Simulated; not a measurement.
# InAs (F-43m): how the settings move a single-point run, part 2 of 2

Aim: see which settings change the result for InAs (F-43m), by how much, and at what cost.

Reference level DFT PBE, scalar-relativistic, plane waves, PAW.

### Step 5. Changed: ecutwfc 600 eV, xc_grid 3

The COD entry's cell or inner coordinates are ideal or old and differ from later refinements, so a difference from it is no clean test against experiment.

Contents of input.yaml:

```yaml
crystal:
  lattice:
    - [0.0, 3.0931234142, 3.0931234142]
    - [3.0931234142, 0.0, 3.0931234142]
    - [3.0931234142, 3.0931234142, 0.0]
  atoms:
    - { symbol: In, position: [0.0, 0.0, 0.0] }
    - { symbol: As, position: [0.75, 0.75, 0.75] }
basis:
  ecutwfc: "600 eV"
  ecutrho_ratio: 4
  xc_grid: 3
kpoints:
  mp_grid: { grid: [10, 10, 10] }
hamiltonian:
  xc: pbe
scf:
  occupations: { method: gaussian, width: 0.05 }
output:
  forces: true
  stress: true
```

Started as:

```
> dft run input.yaml --threads 4 --pin off --max-ram 7168MiB --backend cpu --events-out ev --progress --plain --runs-dir out
```

The program printed:

```text
Warning: RAYON_NUM_THREADS=4 ignored (pool sized by the plan → 4); use --threads N
Engine: dft, aarch64-unknown-linux-gnu
Pseudopotentials: kind: paw
Pseudopotential: In, paw, valence charge 13, recommended cutoff 420 eV (normal), In.paw
Pseudopotential: As, paw, valence charge 15, recommended cutoff 420 eV (normal), As.paw
Functional definition: PBE
  parameter kappa = 0.804
  parameter beta = 0.06672455060314922
  exchange = pbe_x(kappa = kappa, mu = beta*pi^2/3)
  correlation = pbe_c(beta = beta)
Crystal: 2 atoms, lattice volume = 59.186 Å³
Basis set: ecut = 600 eV, 1989 PW (Γ), exchange–correlation on 108×108×108 points (27 copies of the dense FFT grid, shifted against one another)
Bands: 18, of which v1, the nominal top of the filled ones, is band 14 counted from 1 (13 counted from 0)
Symmetry: 24 space group operations
Space group: F-43m (ITA 216), of the structure as read, at distance tolerance 3.9e-5 Å
k-points: 47 of 1000 (time reversal used)
Non-local potential: In, projectors of the file, l = 0: 2, l = 1: 2, l = 2: 2, l = 3: 2
Non-local potential: As, projectors of the file, l = 0: 2, l = 1: 2, l = 2: 3, l = 3: 1
PAW form: soft (Blöchl's): semilocal exchange-correlation on the pseudo side does not see the compensation charge
PAW one-centre angular grid: In, 590 points (default); XC on 64 Gauss nodes
PAW one-centre angular grid: As, 590 points (default); XC on 64 Gauss nodes
Initial density: superposition of atomic densities (neutral atoms: chi_scale 0, normalization atom), corrected by the library's trained network
Initial wavefunctions: pseudopotential atomic-orbital guess
Functional: x = pbe(κ = 0.804, μ = 0.2195149727645171), c = pbe(β = 0.06672455060314922)
SCF iter   1: F=—  HF=-10454.473917 eV  |F-HF|=—  |Δ(HF+E_count)|=         —  Δρ=2.49e-3  dr2=8.17e-3  ethr=1.77e-3  ⟨swp⟩=6.0  Hψ=4133  notcnv=0
preconditioner: auto → none  [insulator: Δε(μ)=0.730 eV  Ē_g=14.454 eV  σ=0.050 eV  W_gap=0.67  n_scr=14 (ndim 8)  ℏωp=20.5 eV  f_vac=0.124  D(μ)=0.06/eV (n_scr^D=0)  ε∞_Penn≈3.0]
SCF iter   2: F=—  HF=-10454.470925 eV  |F-HF|=—  |Δ(HF+E_count)|=   2.99e-3  Δρ=9.84e-4  dr2=6.59e-4  ethr=2.92e-5  ⟨swp⟩=2.0  Hψ=1826  notcnv=0
SCF iter   3: F=—  HF=-10454.470818 eV  |F-HF|=—  |Δ(HF+E_count)|=   1.07e-4  Δρ=3.03e-4  dr2=7.45e-5  ethr=2.35e-6  ⟨swp⟩=2.0  Hψ=1270  notcnv=0
SCF iter   4: F=—  HF=-10454.470871 eV  |F-HF|=—  |Δ(HF+E_count)|=   5.34e-5  Δρ=1.18e-4  dr2=1.05e-5  ethr=2.66e-7  ⟨swp⟩=2.0  Hψ=1030  notcnv=0
SCF iter   5: F=—  HF=-10454.470885 eV  |F-HF|=—  |Δ(HF+E_count)|=   1.36e-5  Δρ=3.31e-5  dr2=8.16e-7  ethr=3.74e-8  ⟨swp⟩=2.0  Hψ=1505  notcnv=0
SCF iter   6: F=-10454.470885 eV  HF=-10454.470885 eV  |F-HF|=3.02e-9  |Δ(HF+E_count)|=   1.59e-7  Δρ=5.53e-6  dr2=1.40e-8  ethr=3.57e-10  ⟨swp⟩=5.0  Hψ=3149  notcnv=0
SCF 1 converged in 6 iterations: F = -10454.470885 eV  dr2 = 1.40e-8
SCF converged after 6 iterations
Free energy (F): -10454.470885 eV
Harris-Foulkes:  -10454.470885 eV  (|F-HF|=3.02e-9)
Internal energy: -10454.470807 eV  (E = F + TS)
E sigma→0 (E₀):  -10454.470846 eV
Entropy (-TS):   -0.000078 eV (-0.039 meV/atom)
Fermi energy:    6.981003 eV
--- Per-component energies (eV) ---
  E_band       = -333.010824
  E_kinetic    = 345.411443
  E_local      = -3366.012422  (includes V_loc(G=0)·N_el)
  E_nonlocal   = -303.425276
  E_hartree    = 1620.504929
  E_xc         = -293.891587
  E_vxc        = -177.725436  (∫ρ·V_xc dr)
  E_paw        = -5990.651734  (= ΣΔE_a)
  E_vpaw       = -72.274810  (= ΣTr[D̂ρ^β])
  E_aug_tail   = -0.000001  (compensation charges beyond the density's cutoff)
  E_ewald      = -2466.406160
  E_smearing   = -0.000078  (= −TS)
  E_closure    = -0.000000  (closes the sum)
  Σ components = -10454.470885   (vs F -10454.470885, Δ=0.00e0)
--- Forces (eV/Å), atoms counted from 1 ---
  atom   1  In    -0.00000000     0.00000000     0.00000000
  atom   2  As     0.00000000     0.00000000     0.00000000
  max |Σ_I F_I| component: 2.01e-16 eV/Å
--- Stress (GPa, compression-positive) ---
        0.001711       0.000000      -0.000000
        0.000000       0.001711       0.000000
       -0.000000       0.000000       0.001711
  P = ⅓ Tr σ = 0.0017 GPa (0.017 kbar)
```

Wall time 1.8 s (4 threads of Arm Neoverse V2, shared host); peak memory 0.48 GiB.

Changing the cutoff and numerical grids moves the energy by -1.2 meV/atom. Cost: 1.8 s against 1.1 s.

### Step 6. Variant: mp_grid.grid [5, 5, 5], chi_scale 0.0

Contents of input.yaml:

```yaml
crystal:
  lattice:
    - [0.0, 3.0931234142, 3.0931234142]
    - [3.0931234142, 0.0, 3.0931234142]
    - [3.0931234142, 3.0931234142, 0.0]
  atoms:
    - { symbol: In, position: [0.0, 0.0, 0.0] }
    - { symbol: As, position: [0.75, 0.75, 0.75] }
basis:
  ecutwfc: 420
  ecutrho_ratio: 4
kpoints:
  mp_grid: { grid: [5, 5, 5] }
hamiltonian:
  xc: pbe
scf:
  occupations: { method: gaussian, width: 0.05 }
  initial_density: { chi_scale: 0.0 }
output:
  forces: true
  stress: true
  write_density: true
  write_potential: true
  elf: true
  volumetric_format: npy
```

Started as:

```
> dft run input.yaml --threads 4 --pin off --max-ram 7168MiB --backend cpu --events-out ev --progress --plain --runs-dir out
```

The program printed:

```text
Warning: RAYON_NUM_THREADS=4 ignored (pool sized by the plan → 4); use --threads N
[... 9 set-up lines as earlier in the session ...]
Crystal: 2 atoms, lattice volume = 59.186 Å³
Basis set: ecut = 420 eV, 1139 PW (Γ), exchange–correlation on 60×60×60 points (8 copies of the dense FFT grid, shifted against one another)
Bands: 18, of which v1, the nominal top of the filled ones, is band 14 counted from 1 (13 counted from 0)
[... 2 set-up lines as earlier in the session ...]
k-points: 10 of 125 (time reversal used)
[... 5 set-up lines as earlier in the session ...]
Initial density: superposition of atomic densities (chi_scale 0, normalization cell)
[... 2 set-up lines as earlier in the session ...]
SCF iter   1: F=—  HF=-10454.671410 eV  |F-HF|=—  |Δ(HF+E_count)|=         —  Δρ=3.05e-2  dr2=9.41e-1  ethr=3.10e-3  ⟨swp⟩=6.1  Hψ=885  notcnv=0
preconditioner: auto → none  [insulator: Δε(μ)=1.252 eV  Ē_g=14.053 eV  σ=0.050 eV  W_gap=0.67  n_scr=14 (ndim 8)  ℏωp=20.5 eV  f_vac=0.021  D(μ)=0.49/eV (n_scr^D=0)  ε∞_Penn≈3.1]
SCF iter   2: F=—  HF=-10454.437548 eV  |F-HF|=—  |Δ(HF+E_count)|=   2.34e-1  Δρ=1.50e-2  dr2=9.56e-2  ethr=3.10e-3  ⟨swp⟩=3.3  Hψ=379  notcnv=0
SCF iter   3: F=—  HF=-10454.424189 eV  |F-HF|=—  |Δ(HF+E_count)|=   1.34e-2  Δρ=6.14e-3  dr2=1.64e-2  ethr=3.42e-4  ⟨swp⟩=2.5  Hψ=366  notcnv=0
SCF iter   4: F=—  HF=-10454.425478 eV  |F-HF|=—  |Δ(HF+E_count)|=   1.29e-3  Δρ=2.06e-3  dr2=1.77e-3  ethr=5.85e-5  ⟨swp⟩=3.0  Hψ=341  notcnv=0
SCF iter   5: F=—  HF=-10454.425606 eV  |F-HF|=—  |Δ(HF+E_count)|=   1.28e-4  Δρ=3.63e-4  dr2=5.11e-5  ethr=6.32e-6  ⟨swp⟩=2.7  Hψ=333  notcnv=0
SCF iter   6: F=—  HF=-10454.425636 eV  |F-HF|=—  |Δ(HF+E_count)|=   2.99e-5  Δρ=5.27e-5  dr2=1.20e-6  ethr=1.83e-7  ⟨swp⟩=2.5  Hψ=246  notcnv=0
SCF iter   7: F=-10454.425638 eV  HF=-10454.425638 eV  |F-HF|=6.26e-8  |Δ(HF+E_count)|=   2.06e-6  Δρ=6.77e-6  dr2=3.07e-8  ethr=3.57e-10  ⟨swp⟩=10.7  Hψ=1513  notcnv=0
SCF 1 converged in 7 iterations: F = -10454.425638 eV  dr2 = 3.07e-8
  Residual-converged pass: ⟨swp⟩=1.0  Hψ=220  notcnv=0  max |occ|·‖R‖ = 6.8e-9 eV (tolerance 1.0e-8 eV)  dr2=3.07e-8  dr2_onsite=3.16e-9  max |Δocc| = 9.1e-14
SCF converged after 7 iterations
Free energy (F): -10454.425638 eV
Harris-Foulkes:  -10454.425638 eV  (|F-HF|=6.26e-8)
Internal energy: -10454.425021 eV  (E = F + TS)
E sigma→0 (E₀):  -10454.425330 eV
Entropy (-TS):   -0.000617 eV (-0.309 meV/atom)
Fermi energy:    6.998085 eV
--- Per-component energies (eV) ---
  E_band       = -332.450452
  E_kinetic    = 345.449770
  E_local      = -3366.549475  (includes V_loc(G=0)·N_el)
  E_nonlocal   = -303.347044
  E_hartree    = 1620.995017
  E_xc         = -293.874067
  E_vxc        = -177.716532  (∫ρ·V_xc dr)
  E_paw        = -5990.693097  (= ΣΔE_a)
  E_vpaw       = -72.277916  (= ΣTr[D̂ρ^β])
  E_aug_tail   = 0.000034  (compensation charges beyond the density's cutoff)
  E_ewald      = -2466.406160
  E_smearing   = -0.000617  (= −TS)
  E_closure    = -0.000000  (closes the sum)
  Σ components = -10454.425638   (vs F -10454.425638, Δ=0.00e0)
--- Forces (eV/Å), atoms counted from 1 ---
  atom   1  In    -0.00000000     0.00000000     0.00000000
  atom   2  As     0.00000000    -0.00000000    -0.00000000
  max |Σ_I F_I| component: 2.75e-16 eV/Å
--- Stress (GPa, compression-positive) ---
        0.167744       0.000000      -0.000000
       -0.000000       0.167744       0.000000
       -0.000000       0.000000       0.167744
  P = ⅓ Tr σ = 0.1677 GPa (1.677 kbar)
--- Band table (eV; the first three rows and the last of 10) ---
  k-point 0: bands = ["-27.8990", "-27.8990", "-27.8990", "-27.8930", "-27.8930", "-7.2974", "-7.2974", "-7.2974", "-7.1984", "-7.1984", "-4.4614", "6.4334", "6.9829", "6.9829", "6.9829", "10.8522", "10.8522", "10.8522"]
  k-point 1: bands = ["-27.8990", "-27.8990", "-27.8990", "-27.8930", "-27.8930", "-7.3311", "-7.2870", "-7.2870", "-7.1981", "-7.1981", "-4.1101", "4.0341", "6.6094", "6.6094", "8.0703", "11.3793", "11.3793", "11.4307"]
  k-point 2: bands = ["-27.8991", "-27.8989", "-27.8989", "-27.8929", "-27.8929", "-7.3817", "-7.2742", "-7.2742", "-7.1934", "-7.1934", "-3.3619", "1.8981", "6.1558", "6.1558", "7.8463", "11.6313", "11.6313", "13.4803"]
  k-point 9: bands = ["-27.8991", "-27.8989", "-27.8987", "-27.8930", "-27.8928", "-7.4141", "-7.2595", "-7.2440", "-7.2100", "-7.1904", "-2.8465", "1.7055", "4.2340", "4.9543", "10.4396", "10.7297", "11.8827", "14.3477"]
```

Wall time 0.6 s (4 threads of Arm Neoverse V2, shared host); peak memory 0.31 GiB.

Changing the k-point mesh and start moves the energy by +21.4 meV/atom. Sampling errors of the energy have no fixed sign. The other settings changed steer the path, not the converged energy, so the shift is the mesh's. These settings are too coarse to quote as the system's properties.

### Step 7. Variant: eigensolver.kind davidson

Contents of input.yaml:

```yaml
crystal:
  lattice:
    - [0.0, 3.0931234142, 3.0931234142]
    - [3.0931234142, 0.0, 3.0931234142]
    - [3.0931234142, 3.0931234142, 0.0]
  atoms:
    - { symbol: In, position: [0.0, 0.0, 0.0] }
    - { symbol: As, position: [0.75, 0.75, 0.75] }
basis:
  ecutwfc: 420
  ecutrho_ratio: 4
kpoints:
  mp_grid: { grid: [10, 10, 10] }
hamiltonian:
  xc: pbe
scf:
  occupations: { method: gaussian, width: 0.05 }
  eigensolver: { kind: davidson }
output:
  forces: true
  stress: true
```

Started as:

```
> dft run input.yaml --threads 4 --pin off --max-ram 7168MiB --backend cpu --events-out ev --progress --plain --runs-dir out
```

The program printed:

```text
Warning: RAYON_NUM_THREADS=4 ignored (pool sized by the plan → 4); use --threads N
[... 9 set-up lines as earlier in the session ...]
Crystal: 2 atoms, lattice volume = 59.186 Å³
Basis set: ecut = 420 eV, 1139 PW (Γ), exchange–correlation on 60×60×60 points (8 copies of the dense FFT grid, shifted against one another)
Bands: 18, of which v1, the nominal top of the filled ones, is band 14 counted from 1 (13 counted from 0)
[... 2 set-up lines as earlier in the session ...]
k-points: 47 of 1000 (time reversal used)
[... 8 set-up lines as earlier in the session ...]
SCF iter   1: F=—  HF=-10454.470102 eV  |F-HF|=—  |Δ(HF+E_count)|=         —  Δρ=2.48e-3  dr2=8.22e-3  ethr=1.77e-3  ⟨swp⟩=6.9  Hψ=3473  notcnv=0
preconditioner: auto → none  [insulator: Δε(μ)=0.730 eV  Ē_g=14.455 eV  σ=0.050 eV  W_gap=0.67  n_scr=14 (ndim 8)  ℏωp=20.5 eV  f_vac=0.124  D(μ)=0.06/eV (n_scr^D=0)  ε∞_Penn≈3.0]
iter 2 solved again at ethr=1.60e-6 eV; its pass at ethr=2.94e-5 eV (dr2=4.49e-4 eV) is discarded
SCF iter   2: F=—  HF=-10454.468490 eV  |F-HF|=—  |Δ(HF+E_count)|=   1.61e-3  Δρ=7.01e-4  dr2=4.65e-4  ethr=1.60e-6  ⟨swp⟩=4.0  Hψ=4181  notcnv=0
SCF iter   3: F=—  HF=-10454.468436 eV  |F-HF|=—  |Δ(HF+E_count)|=   5.39e-5  Δρ=2.80e-4  dr2=7.61e-5  ethr=1.60e-6  ⟨swp⟩=4.0  Hψ=2032  notcnv=0
automatic band count: iteration 3 solves 17 bands in place of 18: the levels show a gap, and the empty bands left out lie too high to hold charge; the band table lists the bands solved (type scf.n_extra_bands for more)
SCF iter   4: F=—  HF=-10454.468493 eV  |F-HF|=—  |Δ(HF+E_count)|=   5.71e-5  Δρ=1.13e-4  dr2=1.01e-5  ethr=2.72e-7  ⟨swp⟩=3.0  Hψ=1708  notcnv=0
SCF iter   5: F=—  HF=-10454.468505 eV  |F-HF|=—  |Δ(HF+E_count)|=   1.14e-5  Δρ=2.11e-5  dr2=3.00e-7  ethr=3.62e-8  ⟨swp⟩=3.0  Hψ=1727  notcnv=0
SCF iter   6: F=-10454.468506 eV  HF=-10454.468506 eV  |F-HF|=8.29e-9  |Δ(HF+E_count)|=   8.58e-7  Δρ=6.01e-6  dr2=1.87e-8  ethr=1.07e-9  ⟨swp⟩=4.4  Hψ=2566  notcnv=0
SCF 1 converged in 6 iterations: F = -10454.468506 eV  dr2 = 1.87e-8
  Residual-converged pass: ⟨swp⟩=3.3  Hψ=1944  notcnv=0  max |occ|·‖R‖ = 6.3e-6 eV (tolerance 6.7e-6 eV)  dr2=1.88e-8  dr2_onsite=4.63e-9  max |Δocc| = 5.3e-10
SCF converged after 6 iterations
Free energy (F): -10454.468506 eV
Harris-Foulkes:  -10454.468506 eV  (|F-HF|=8.29e-9)
Internal energy: -10454.468428 eV  (E = F + TS)
E sigma→0 (E₀):  -10454.468467 eV
Entropy (-TS):   -0.000078 eV (-0.039 meV/atom)
Fermi energy:    6.981291 eV
--- Per-component energies (eV) ---
  E_band       = -332.973203
  E_kinetic    = 345.290110
  E_local      = -3365.952100  (includes V_loc(G=0)·N_el)
  E_nonlocal   = -303.385066
  E_hartree    = 1620.455307
  E_xc         = -293.867021
  E_vxc        = -177.701791  (∫ρ·V_xc dr)
  E_paw        = -5990.603533  (= ΣΔE_a)
  E_vpaw       = -72.138886  (= ΣTr[D̂ρ^β])
  E_aug_tail   = 0.000034  (compensation charges beyond the density's cutoff)
  E_ewald      = -2466.406160
  E_smearing   = -0.000078  (= −TS)
  E_closure    = -0.000000  (closes the sum)
  Σ components = -10454.468506   (vs F -10454.468506, Δ=0.00e0)
--- Forces (eV/Å), atoms counted from 1 ---
  atom   1  In    -0.00000000     0.00000000    -0.00000000
  atom   2  As     0.00000000    -0.00000000    -0.00000000
  max |Σ_I F_I| component: 1.85e-16 eV/Å
--- Stress (GPa, compression-positive) ---
        0.006304       0.000000       0.000000
        0.000000       0.006304       0.000000
       -0.000000       0.000000       0.006304
  P = ⅓ Tr σ = 0.0063 GPa (0.063 kbar)
```

Wall time 1.4 s (4 threads of Arm Neoverse V2, shared host); peak memory 0.37 GiB.

Energy and cycle count are those of the reference, so the change (solver) left the result and the number of cycles as they were.

### Step 8. Comparison

What follows sums up all 2 parts.

```tsv
run	ending	energy change	pressure (GPa)	gap (eV)	force (eV/Å)	cycles	time
reference	converged	0	0.0	0.00	0.00	6	1.1 s
1: dr2_threshold 1.0e-08, mixing.algorithm broyden, mixing.beta 0.7	converged	0.0 meV/atom	0.0	0.00	0.00	7	1.1 s
2: pseudopotentials.kind paw, pseudopotentials.source jth	converged	not comparable	0.0	0.00	0.00	7	1 s
3: ecutwfc 600 eV, xc_grid 3	converged	-1.2 meV/atom	0.0	0.00	0.00	6	1.8 s
4: mp_grid.grid [5, 5, 5], chi_scale 0.0	converged	+21.4 meV/atom	0.2	0.00	0.00	7	0.6 s
5: eigensolver.kind davidson	converged	0.0 meV/atom	0.0	0.00	0.00	6	1.4 s
```

Times don't compare one to one where runs were asked for different outputs or read a saved state (see the inputs); cycles may leave out searches for a lower state.

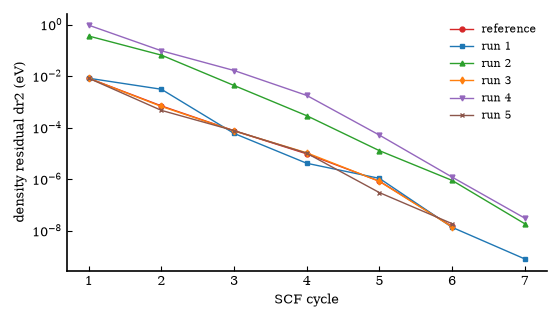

Residual by cycle in the longest SCF loop of each run; runs are numbered as in the table.

**Reading.** Of the converged runs whose energies compare with the reference's, «mp_grid.grid [5, 5, 5], chi_scale 0.0» moves the energy most (+21.4 meV/atom). Semilocal functionals close small gaps, so the missing gap need not be the real solid's. Run 2 ran under the cutoff that the potentials recommend, as the log warns, so basis error is mixed into its values, and swamps them where the cutoff is far short.
